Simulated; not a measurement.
**Single-point calculation, with input and output: SrAlSiH**

- system: SrAlSiH (P3m1, 4 atoms in the cell)
- method: DFT, PBEsol, all-electron LAPW, scalar-relativistic; levels at fixed fractional wave vectors of a strained or displaced cell, no spin polarisation

The structure derives from a Materials Project entry. It belongs to a series of runs on one base structure; here: under 4 GPa. Figures and captions count atoms from 1; the log counts them from 0 in places.

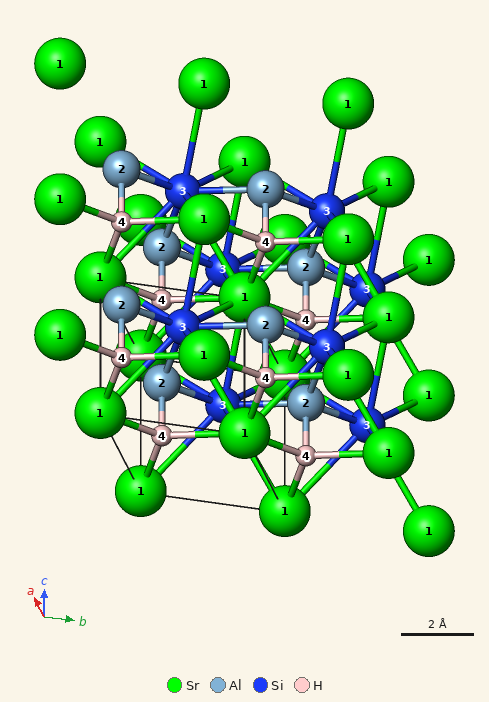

**Figure 1.** The structure as given in the input (ball-and-stick view of the cell of the calculation, repeated 2 × 2 × 2, seen at an oblique angle; atoms are numbered from 1 in the order of the input).

The input
```yaml
crystal:
  lattice:
    - [4.16485437003, 0.0, 0.0]
    - [-2.08242718502, 3.60686968751, 0.0]
    - [0.0, 0.0, 4.53769408571]
  atoms:
    - { symbol: Sr, position: [0.0, 0.0, 0.011273744525] }
    - { symbol: Al, position: [0.666666666667, 0.333333333333, 0.474241269336] }
    - { symbol: Si, position: [0.333333333333, 0.666666666667, 0.552497992892] }
    - { symbol: H, position: [0.666666666667, 0.333333333333, 0.084986993248] }
kpoints:
  mp_grid: { grid: [6, 6, 6] }
scf:
  occupations: { method: fixed }
  convergence: { dr2_threshold: 1.0e-10 }
hamiltonian:
  xc: pbesol
  pseudopotentials: { kind: all_electron, lapw: { basis_error: 0.0005 } }
output:
  forces: true
  stress: true
  eigenstates:
    kpoints:
      - [0.0, 0.0, 0.0]
      - [0.545430942, -0.545430942, -0.182456291]
      - [0.0, 0.545430942, -0.182456291]
      - [0.545430942, 0.0, 0.182456291]
      - [-0.666666667, 0.333333333, 0.0]
      - [0.0, 0.0, 0.5]
      - [-0.5, 0.0, 0.0]
      - [-0.5, 0.5, 0.0]
      - [0.0, -0.5, 0.0]
      - [-0.5, 0.0, -0.5]
      - [-0.5, 0.5, 0.5]
      - [0.0, -0.5, 0.5]
  eigenvalues: true
```

Hardware: 1 thread of Arm Neoverse V2, 24 GiB of memory available, shared host.

Launch command:
```bash
dft run input.yaml --threads 1 --pin off --max-ram 3072MiB --backend cpu --events-out ev --progress --plain --runs-dir out
```

The program's output
```
LAPW: plane waves up to 9.073 Å⁻¹, error target 5.0e-4 eV per atom; small_component_spin mean_spin; H in spheres of 0.671 Å, 1 of its electrons in bands, Dirac shells []; Al in spheres of 1.095 Å, 11 of its electrons in bands, Dirac shells []; Si in spheres of 1.176 Å, 12 of its electrons in bands, Dirac shells []; Sr in spheres of 1.176 Å, 28 of its electrons in bands, Dirac shells [] (how accurate: hamiltonian.pseudopotentials.lapw.basis_error, Limitations)
Engine: dft, aarch64-unknown-linux-gnu
Pseudopotentials: kind: all_electron
Pseudopotential: Sr, LAPW, valence charge 28, lapw/all_electron/scalar/gaussian/Sr, Koelling and Harmon's equation, gaussian nucleus
Pseudopotential: Al, LAPW, valence charge 11, lapw/all_electron/scalar/gaussian/Al, Koelling and Harmon's equation, gaussian nucleus
Pseudopotential: Si, LAPW, valence charge 12, lapw/all_electron/scalar/gaussian/Si, Koelling and Harmon's equation, gaussian nucleus
Pseudopotential: H, LAPW, valence charge 1, lapw/all_electron/scalar/gaussian/H, Koelling and Harmon's equation, gaussian nucleus
Functional definition: PBEsol
  exchange = pbesol_x
  correlation = pbesol_c
davidson cushion auto → on  (no smearing: the cushion is to keep the highest requested band from converging to the state above it; pin scf.eigensolver.cushion to override)
Crystal: 4 atoms, lattice volume = 68.166 Å³
Basis set: ecut = 313.63983597535747 eV, 853 PW (Γ), exchange–correlation at level 2
Bands: 32, of which v1, the nominal top of the filled ones, is band 26 counted from 1 (25 counted from 0)
Symmetry: 6 space group operations
Space group: P3m1 (ITA 156), of the structure as read, at distance tolerance 4.1e-5 Å
k-points: 34 of 216 (time reversal used)
Non-local potential: Sr, projectors of the file, none
Non-local potential: Al, projectors of the file, none
Non-local potential: Si, projectors of the file, none
Non-local potential: H, projectors of the file, none
Initial density: superposition of atomic densities (chi_scale 0.1, normalization cell, long waves kept (reshape's long-wave potential 0.00 eV rms))
Initial wavefunctions: plane waves of lowest kinetic energy (no species holds an atomic orbital)
Functional: x = pbesol(κ = 0.804, μ = 0.12345679012345678), c = pbesol(β = 0.046)
iter 1 solved again at ethr=2.34e-3 eV; its pass at ethr=1.00e-1 eV (dr2=1.22e0 eV) is discarded
SCF iter   1: F=—  HF=-100957.547845 eV  |F-HF|=—  |Δ(HF+E_count)|=         —  Δρ=3.80e-2  dr2=1.22e0  ethr=2.34e-3  ⟨swp⟩=2.0  Hψ=7201  notcnv=0
preconditioner: auto → Resta (q_TF=auto, 2.608 Å⁻¹)  ε∞=3.0  [insulator: Δε(μ)=0.919 eV  Ē_g=12.713 eV  n_scr=20 (ndim 8)  ℏωp=18.0 eV  f_vac=0.000  ε∞_Penn≈3.0]
SCF iter   2: F=—  HF=-100957.183795 eV  |F-HF|=—  |Δ(HF+E_count)|=   3.64e-1  Δρ=1.91e-2  dr2=3.10e-1  ethr=2.34e-3  ⟨swp⟩=3.0  Hψ=3211  notcnv=0
iter 3 solved again at ethr=1.36e-5 eV; its pass at ethr=5.97e-4 eV (dr2=7.06e-3 eV) is discarded
SCF iter   3: F=—  HF=-100957.088988 eV  |F-HF|=—  |Δ(HF+E_count)|=   9.48e-2  Δρ=2.96e-3  dr2=7.04e-3  ethr=1.36e-5  ⟨swp⟩=2.4  Hψ=5791  notcnv=0
SCF iter   4: F=—  HF=-100957.089928 eV  |F-HF|=—  |Δ(HF+E_count)|=         —  Δρ=5.98e-4  dr2=3.17e-4  ethr=1.35e-5  ⟨swp⟩=3.0  Hψ=3346  notcnv=0
the basis was enlarged: its passes take 290.7 KiB over the memory plan, 1 of 1 planned eigensolver slots
SCF iter   5: F=—  HF=-100957.089512 eV  |F-HF|=—  |Δ(HF+E_count)|=   4.16e-4  Δρ=2.02e-4  dr2=3.14e-5  ethr=6.09e-7  ⟨swp⟩=3.0  Hψ=3407  notcnv=0
SCF iter   6: F=—  HF=-100957.089522 eV  |F-HF|=—  |Δ(HF+E_count)|=   9.89e-6  Δρ=6.15e-5  dr2=2.74e-6  ethr=6.04e-8  ⟨swp⟩=3.0  Hψ=3453  notcnv=0
SCF iter   7: F=—  HF=-100957.089521 eV  |F-HF|=—  |Δ(HF+E_count)|=   1.53e-6  Δρ=2.00e-5  dr2=2.92e-7  ethr=5.28e-9  ⟨swp⟩=3.0  Hψ=3323  notcnv=0
SCF iter   8: F=—  HF=-100957.089521 eV  |F-HF|=—  |Δ(HF+E_count)|=   1.90e-8  Δρ=3.79e-6  dr2=1.22e-8  ethr=5.62e-10  ⟨swp⟩=3.0  Hψ=3407  notcnv=0
SCF iter   9: F=—  HF=-100957.089521 eV  |F-HF|=—  |Δ(HF+E_count)|=   2.05e-9  Δρ=9.67e-7  dr2=7.95e-10  ethr=2.35e-11  ⟨swp⟩=3.0  Hψ=3389  notcnv=0
SCF iter  10: F=-100957.089521 eV  HF=-100957.089521 eV  |F-HF|=4.37e-11  |Δ(HF+E_count)|=    0.00e0  Δρ=1.85e-7  dr2=3.19e-11  ethr=6.55e-12 (applied; sched 1.53e-12)  ⟨swp⟩=2.0  Hψ=3129  notcnv=0
SCF 1 converged in 10 iterations: F = -100957.089521 eV  dr2 = 3.19e-11
```

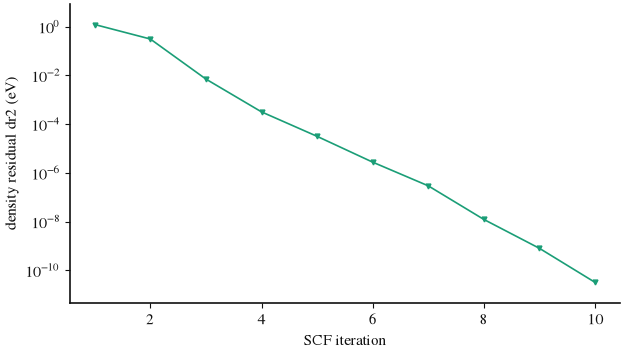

**Figure 2.** Convergence of the self-consistent field: density residual dr2 against the SCF iteration. The residual falls at every step.

```
NSCF: frozen V_eff on 12 k-points
SCF converged after 10 iterations
Free energy (F): -100957.089521 eV
Harris-Foulkes:  -100957.089521 eV  (|F-HF|=4.37e-11)
Internal energy: -100957.089521 eV  (E = F + TS)
E sigma→0 (E₀):  -100957.089521 eV
Fermi energy:    9.652993 eV
--- Per-component energies (eV) ---
  E_band       = -4473.949936
  E_kinetic    = 103551.052230
  E_xc         = -3869.477299
  E_electrostatic = -200638.664451  (all electrons and nuclei)
  E_smearing   = -0.000000  (= −TS)
  E_closure    = 0.000000  (closes the sum)
  E_atoms      = -100940.242819  (free atoms, spherical and without spin; not in F)
  Σ components = -100957.089521   (vs F -100957.089521, Δ=0.00e0)
  Basis errors (estimates in eV, not in F): energy 2.2e-4 per atom: plane waves 2.0e-4 (1.2e-4 summed), levels above the bands 0.0e0, relativity 3.1e-8, radial functions 2.2e-5, core shells 4.4e-12; eigenvalues (radial functions only) 1.7e-6; not estimated: angular momenta, meshes, grids; target (lapw.basis_error) 5.0e-4; muffin-tin radii H 0.671 Å, Al 1.095 Å, Si 1.176 Å, Sr 1.176 Å
--- Forces (eV/Å), atoms counted from 1 ---
  atom   1  Sr    -0.00000000     0.00000000    -0.00060925
  atom   2  Al     0.00000000     0.00000000    -0.00254737
  atom   3  Si     0.00000000    -0.00000000    -0.00019720
  atom   4  H      0.00000000    -0.00000000     0.00335536
  max |Σ_I F_I| component: 1.54e-6 eV/Å
--- Stress (GPa, compression-positive) ---
        3.931642       0.000000       0.000000
        0.000000       3.931642      -0.000000
        0.000000       0.000000       3.946643
  P = ⅓ Tr σ = 3.9366 GPa (39.366 kbar)
--- Band table (eV; the first three rows and the last of 34) ---
  k-point 0: bands = ["-317.2578", "-239.8662", "-239.8549", "-239.8549", "-123.3146", "-112.0624", "-112.0583", "-112.0583", "-112.0505", "-112.0505", "-93.1797", "-79.5885", "-79.5885", "-79.5681", "-54.8714", "-54.8476", "-54.8476", "-25.1288", "-7.3412", "-7.1342", "-7.1342", "-0.4062", "5.2589", "8.2296", "8.3582", "8.3582", "10.7539", "12.2187", "12.2187", "14.0418", "14.0418", "14.5521"]
  k-point 1: bands = ["-317.2578", "-239.8662", "-239.8549", "-239.8549", "-123.3146", "-112.0624", "-112.0583", "-112.0583", "-112.0505", "-112.0505", "-93.1797", "-79.5885", "-79.5885", "-79.5681", "-54.8714", "-54.8476", "-54.8476", "-25.1280", "-7.3821", "-7.1318", "-7.1318", "-0.2046", "4.7322", "8.4701", "8.4701", "8.6056", "11.0606", "11.6370", "11.6370", "13.5904", "13.5904", "14.2587"]
  k-point 2: bands = ["-317.2578", "-239.8662", "-239.8549", "-239.8549", "-123.3146", "-112.0624", "-112.0583", "-112.0583", "-112.0505", "-112.0505", "-93.1797", "-79.5885", "-79.5885", "-79.5681", "-54.8714", "-54.8476", "-54.8476", "-25.1263", "-7.4613", "-7.1270", "-7.1270", "0.2825", "3.7799", "8.7368", "8.7368", "9.2714", "11.0086", "11.0086", "11.6870", "12.4452", "12.4452", "13.4272"]
  k-point 33: bands = ["-317.2578", "-239.8662", "-239.8549", "-239.8549", "-123.3146", "-112.0624", "-112.0583", "-112.0583", "-112.0505", "-112.0505", "-93.1797", "-79.5885", "-79.5885", "-79.5681", "-54.8714", "-54.8477", "-54.8477", "-25.1054", "-7.3806", "-7.3676", "-7.3083", "2.1256", "3.2979", "5.2696", "6.3689", "8.0853", "11.7968", "13.9583", "14.3453", "14.9981", "15.1049", "15.2279"]
```

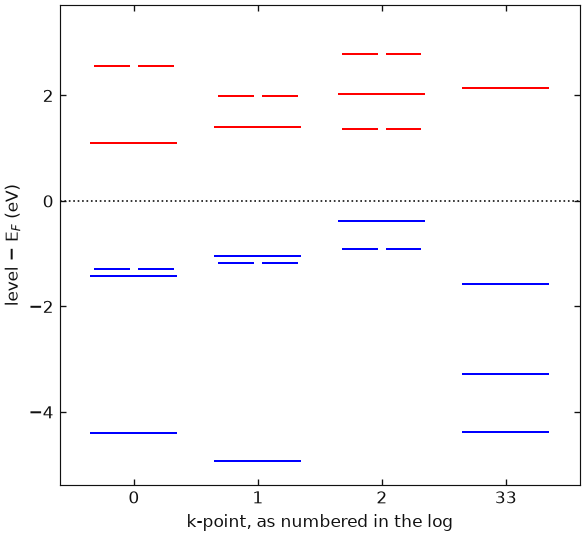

**Figure 3.** Kohn–Sham levels near the Fermi level (dotted) at the few k-points that the log prints; levels within 0.02 eV of each other stand side by side. Among these points the highest filled and lowest empty levels are 1.48 eV apart; the gap on the full mesh, 0.33 eV, has an edge at a point that isn't printed.

Key numbers

| quantity | value |
| --- | --- |
| outcome | converged |
| space group (tolerance 0.01 Å) | P3m1 (156) |
| electrons in bands (core shells apart) | 52 |
| free energy | −100957.0895 eV |
| Fermi energy | 9.653 eV |
| gap on the k-point mesh | 0.33 eV |
| pressure | 3.94 GPa |
| largest force (length of the vector) | 0.003 eV/Å |
| wall time | 41 s |
| peak memory | 0.38 GiB |
